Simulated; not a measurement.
## Single-point calculation of InSe

The run: single-point calculation of InSe (R3m, 4 atoms in the cell). Method and program: DFT PBEsol+D3(BJ), scalar-relativistic, plane waves, PAW, PAW set soft_1, no spin polarisation.

The structure derives from an entry of the Crystallography Open Database. Figures and captions count atoms from 1; the log counts them from 0 in places.

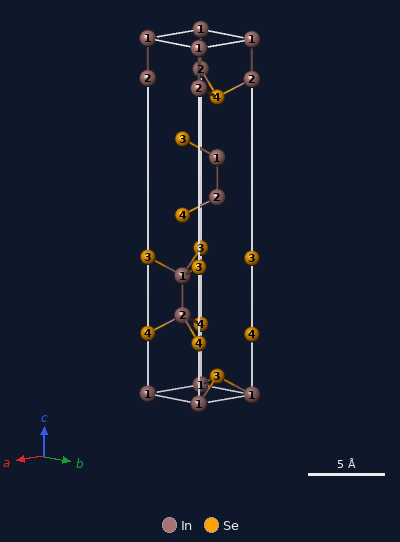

Figure 1. The structure as given in the input (ball-and-stick view of the cell 3 times as large as that of the calculation, set on its symmetry axes, seen at an oblique angle; atoms are numbered from 1 in the order of the input). Near neighbours in the crystal (not all of them lie inside the picture): In has 1 In at 2.80 Å and 3 Se at 2.64 Å; Se has 3 In at 2.64 Å.

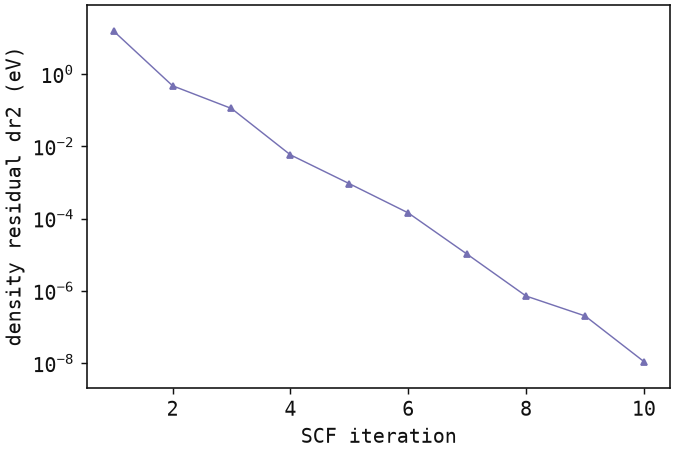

Figure 2. Convergence of the self-consistent field: density residual dr2 against the SCF iteration. The residual falls at every step.

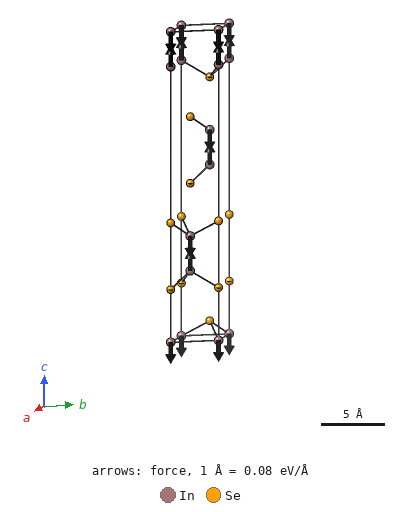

Figure 3. Forces on the atoms as black arrows (ball-and-stick view of the cell 3 times as large as that of the calculation, set on its symmetry axes, seen slightly off an axis); the smallest are left out. The largest act on In1, In2 (0.14 eV/Å). Atoms are counted from 1 in the order of the input and aren't labelled in the picture. The geometry is not a stationary point of this energy.

The input that produced these results follows, with the program's output.

### The input
```yaml
crystal:
  lattice:
    - [1.9999996503, 1.1547003365, 8.31667]
    - [-1.9999996503, 1.1547003365, 8.31667]
    - [0.0, -2.309400673, 8.31667]
  atoms:
    - { symbol: In, position: [0.0, 0.0, 0.0] }
    - { symbol: In, position: [0.1122, 0.1122, 0.1122] }
    - { symbol: Se, position: [0.6155, 0.6155, 0.6155] }
    - { symbol: Se, position: [0.83, 0.83, 0.83] }
basis:
  ecutwfc: 420
kpoints:
  mp_grid: { grid: [6, 6, 6] }
hamiltonian:
  xc: pbesol
  pseudopotentials: { kind: paw, paw: { folder: soft_1 } }
  dispersion: d3bj
scf:
  occupations: { method: gaussian, width: 0.1 }
output:
  forces: true
  stress: true
  eigenvalues: true
```

Command:
```bash
dft run input.yaml --threads 1 --pin off --max-ram 2048MiB --backend cpu --events-out ev --progress --plain --runs-dir out
```

### What the program printed
```
Warning: [file] the record states the generating functional pbe (its physics header spells it `PBE`), which answers neither for hamiltonian.xc's functional nor for the pbesol family's — results may be inconsistent (PPs are generated against a specific XC)
Warning: [file] the record states the generating functional pbe (its physics header spells it `PBE`), which answers neither for hamiltonian.xc's functional nor for the pbesol family's — results may be inconsistent (PPs are generated against a specific XC)
basis.fft_grid_basis auto: the FFT boxes are laid along the combinations [[1, 0, -1], [0, 1, -1], [0, 0, 1]] of the cell's own vectors, 4.000, 4.000 and 8.631 Å long. The dense box has 27×27×60 points. Along the cell's own vectors, as sized, it would have 60×60×60, 4.94 times as many. Of the 6 symmetry operations that the crystal satisfies within crystal.symmetry.tolerance (time reversal apart; of a slab, those that keep its plane) the dense box along the cell's own vectors carries 6, and the one as laid loses 4 of those. basis.fft_grid_basis: typed keeps the cell's own vectors: state it where this run's energies or levels are differenced outside the engine with another run's, or held beside a run that keeps those vectors.
Engine: dft, aarch64-unknown-linux-gnu
Pseudopotentials: kind: paw
Pseudopotential: In, paw, valence charge 13, recommended cutoff 420 eV (normal), [file]
Pseudopotential: Se, paw, valence charge 16, recommended cutoff 420 eV (normal), [file]
Functional definition: PBEsol
  exchange = pbesol_x
  correlation = pbesol_c
Crystal: 4 atoms, lattice volume = 115.239 Å³
Basis set: ecut = 420 eV, 2283 PW (Γ), FFT grids on a1−a3, a2−a3, a3, exchange–correlation on 54×54×120 points (8 copies of the dense FFT grid, shifted against one another)
Bands: 35, of which v1, the nominal top of the filled ones, is band 29 counted from 1 (28 counted from 0)
Symmetry: 6 space group operations
Space group: R3m (ITA 160), of the structure as read, at distance tolerance 4.9e-5 Å
k-points: 32 of 216 (time reversal used)
Non-local potential: In, projectors of the file, l = 0: 2, l = 1: 2, l = 2: 2, l = 3: 1
Non-local potential: Se, projectors of the file, l = 0: 2, l = 1: 2, l = 2: 3, l = 3: 1
PAW form: soft (Blöchl's): semilocal exchange-correlation on the pseudo side does not see the compensation charge
PAW frozen core: In, regenerated for the run's functional, and the local potential with it (the file was generated under x = pbe(κ = 0.804, μ = 0.2195149727645171), c = pbe(β = 0.06672455060314922))
PAW frozen core: Se, regenerated for the run's functional, and the local potential with it (the file was generated under x = pbe(κ = 0.804, μ = 0.2195149727645171), c = pbe(β = 0.06672455060314922))
PAW one-centre angular grid: In, 590 points (default); XC on 64 Gauss nodes
PAW one-centre angular grid: Se, 590 points (default); XC on 64 Gauss nodes
Initial density: superposition of atomic densities (chi_scale 0.1, normalization cell, long waves kept (reshape's long-wave potential 0.68 eV rms))
Initial wavefunctions: pseudopotential atomic-orbital guess
Functional: x = pbesol(κ = 0.804, μ = 0.12345679012345678), c = pbesol(β = 0.046)
SCF iter   1: F=—  HF=-21905.204948 eV  |F-HF|=—  |Δ(HF+E_count)|=         —  Δρ=5.01e-2  dr2=1.54e1  ethr=3.10e-3  ⟨swp⟩=6.4  Hψ=4730  notcnv=0
preconditioner: auto → Resta (q_TF=auto, 2.433 Å⁻¹)  ε∞=3.2  [insulator: Δε(μ)=0.103 eV  Ē_g=14.512 eV  σ=0.100 eV  W_gap=0.53  n_scr=30 (ndim 8)  ℏωp=21.3 eV  f_vac=0.023  D(μ)=0.08/eV (n_scr^D=0)  ε∞_Penn≈3.2]
SCF iter   2: F=—  HF=-21902.644636 eV  |F-HF|=—  |Δ(HF+E_count)|=    2.56e0  Δρ=1.94e-2  dr2=4.72e-1  ethr=3.10e-3  ⟨swp⟩=4.7  Hψ=2488  notcnv=0  defer=37
SCF iter   3: F=—  HF=-21902.501871 eV  |F-HF|=—  |Δ(HF+E_count)|=   1.43e-1  Δρ=1.11e-2  dr2=1.11e-1  ethr=8.13e-4  ⟨swp⟩=2.6  Hψ=2378  notcnv=0  defer=31
automatic band count: iteration 3 solves 34 bands in place of 35: the levels show a gap, and the empty bands left out lie too high to hold charge; the band table lists the bands solved (type scf.n_extra_bands for more)
SCF iter   4: F=—  HF=-21902.467354 eV  |F-HF|=—  |Δ(HF+E_count)|=   3.45e-2  Δρ=1.51e-3  dr2=5.79e-3  ethr=1.92e-4  ⟨swp⟩=3.0  Hψ=2094  notcnv=0  defer=31
SCF iter   5: F=—  HF=-21902.465044 eV  |F-HF|=—  |Δ(HF+E_count)|=   2.31e-3  Δρ=7.70e-4  dr2=9.22e-4  ethr=9.98e-6  ⟨swp⟩=2.0  Hψ=1985  notcnv=0  defer=31
SCF iter   6: F=—  HF=-21902.465567 eV  |F-HF|=—  |Δ(HF+E_count)|=   5.23e-4  Δρ=1.85e-4  dr2=1.43e-4  ethr=1.59e-6  ⟨swp⟩=2.0  Hψ=1301  notcnv=0  defer=31
SCF iter   7: F=—  HF=-21902.465590 eV  |F-HF|=—  |Δ(HF+E_count)|=   2.35e-5  Δρ=5.37e-5  dr2=1.03e-5  ethr=2.47e-7  ⟨swp⟩=2.0  Hψ=1257  notcnv=0  defer=31
SCF iter   8: F=—  HF=-21902.465597 eV  |F-HF|=—  |Δ(HF+E_count)|=   6.46e-6  Δρ=1.92e-5  dr2=7.16e-7  ethr=1.77e-8  ⟨swp⟩=2.0  Hψ=2004  notcnv=0  defer=31
SCF iter   9: F=—  HF=-21902.465597 eV  |F-HF|=—  |Δ(HF+E_count)|=   2.29e-7  Δρ=8.18e-6  dr2=2.02e-7  ethr=1.72e-10  ⟨swp⟩=10.7  Hψ=5435  notcnv=0
SCF iter  10: F=-21902.465597 eV  HF=-21902.465597 eV  |F-HF|=3.02e-9  |Δ(HF+E_count)|=   4.86e-8  Δρ=2.67e-6  dr2=1.10e-8  ethr=1.72e-10  ⟨swp⟩=4.1  Hψ=4012  notcnv=0
SCF 1 converged in 10 iterations: F = -21902.465597 eV  dr2 = 1.10e-8
  greatest PAW one-centre occupation: 1.000 electrons in one spin orbital (limit 2), on the Se atom at site 3 (counted from 0), in its partial waves of l = 2
SCF converged after 10 iterations
Free energy (F): -21902.465597 eV
Harris-Foulkes:  -21902.465597 eV  (|F-HF|=3.02e-9)
Internal energy: -21902.465537 eV  (E = F + TS)
E sigma→0 (E₀):  -21902.465567 eV
Entropy (-TS):   -0.000060 eV (-0.015 meV/atom)
Fermi energy:    7.378788 eV
--- Per-component energies (eV) ---
  E_band       = -918.657314
  E_kinetic    = 658.809425
  E_local      = -8173.662234  (includes V_loc(G=0)·N_el)
  E_nonlocal   = -48.238736
  E_hartree    = 3968.637721
  E_xc         = -451.919025
  E_vxc        = -359.122090  (∫ρ·V_xc dr)
  E_paw        = -12448.969044  (= ΣΔE_a)
  E_vpaw       = -933.720880  (= ΣTr[D̂ρ^β])
  E_aug_tail   = -0.000465  (compensation charges beyond the density's cutoff)
  E_ewald      = -5408.437017
  E_disp       = -1.174872  (pairwise vdW)
  E_core_change = 2.488711  (= ΣΔE_core)
  E_smearing   = -0.000060  (= −TS)
  E_closure    = -0.000000  (closes the sum)
  Σ components = -21902.465597   (vs F -21902.465597, Δ=0.00e0)
--- Forces (eV/Å), atoms counted from 1 ---
  atom   1  In     0.00000000    -0.00000000     0.13990523
  atom   2  In     0.00000000     0.00000000    -0.14172372
  atom   3  Se     0.00000000     0.00000000    -0.00827434
  atom   4  Se     0.00000000    -0.00000000     0.01007223
  max |Σ_I F_I| component: 2.06e-5 eV/Å
--- Stress (GPa, compression-positive) ---
       -1.172405       0.000000       0.000000
        0.000000      -1.172405       0.000000
        0.000000       0.000000      -1.816035
  P = ⅓ Tr σ = -1.3869 GPa (-13.869 kbar)
--- Band table (eV; the first three rows and the last of 32) ---
  k-point 0: bands = ["-40.3367", "-40.3367", "-40.3359", "-40.3359", "-40.3113", "-40.3113", "-40.3105", "-40.3105", "-40.3020", "-40.3007", "-7.5530", "-7.3671", "-7.3671", "-7.2859", "-7.2859", "-7.2692", "-7.2692", "-7.0945", "-7.0945", "-7.0921", "-6.4194", "-5.9469", "0.7870", "3.7619", "5.5857", "5.8695", "5.8695", "6.0028", "6.0028", "8.9278", "9.2126", "11.5373", "11.5373", "12.2613"]
  k-point 1: bands = ["-40.3367", "-40.3366", "-40.3359", "-40.3359", "-40.3113", "-40.3113", "-40.3105", "-40.3105", "-40.3019", "-40.3006", "-7.5661", "-7.4585", "-7.3970", "-7.3627", "-7.2767", "-7.2665", "-7.2552", "-7.1371", "-7.0968", "-7.0120", "-6.1109", "-5.6964", "0.9853", "3.2232", "4.4235", "5.3846", "5.5406", "5.7247", "6.1165", "9.3125", "9.8664", "10.8567", "11.6572", "11.7694"]
  k-point 2: bands = ["-40.3367", "-40.3365", "-40.3359", "-40.3357", "-40.3114", "-40.3113", "-40.3106", "-40.3105", "-40.3018", "-40.3006", "-7.6645", "-7.5478", "-7.4898", "-7.3611", "-7.2916", "-7.2280", "-7.2196", "-7.1557", "-7.1002", "-6.9529", "-5.4846", "-5.1835", "1.0691", "2.1073", "3.2747", "5.0304", "5.1112", "5.2120", "5.9637", "8.6228", "9.1997", "10.8687", "11.3834", "11.9546"]
  k-point 31: bands = ["-40.3367", "-40.3367", "-40.3359", "-40.3359", "-40.3113", "-40.3113", "-40.3105", "-40.3105", "-40.3020", "-40.3007", "-7.5527", "-7.3674", "-7.3674", "-7.2858", "-7.2858", "-7.2692", "-7.2692", "-7.1058", "-7.0944", "-7.0944", "-6.2668", "-6.1062", "1.1827", "2.7696", "5.7998", "5.7998", "6.0809", "6.0809", "7.2318", "7.5258", "9.2898", "11.4379", "11.4379", "12.7776"]
```

### Key numbers

| quantity | value |
| --- | --- |
| outcome | converged |
| space group (tolerance 0.01 Å) | R3m (160) |
| electrons treated | 58 |
| free energy | −21902.4656 eV |
| Fermi energy | 7.379 eV |
| gap on the k-point mesh | 0.29 eV |
| pressure | −1.39 GPa |
| largest force (length of the vector) | 0.142 eV/Å |
| hardware | 1 thread of Arm Neoverse V2, 24 GiB of memory available, shared host |
| wall time | 12 s |
| peak memory | 0.37 GiB |

### Notes

The program warns: the PAW datasets were made with another functional.
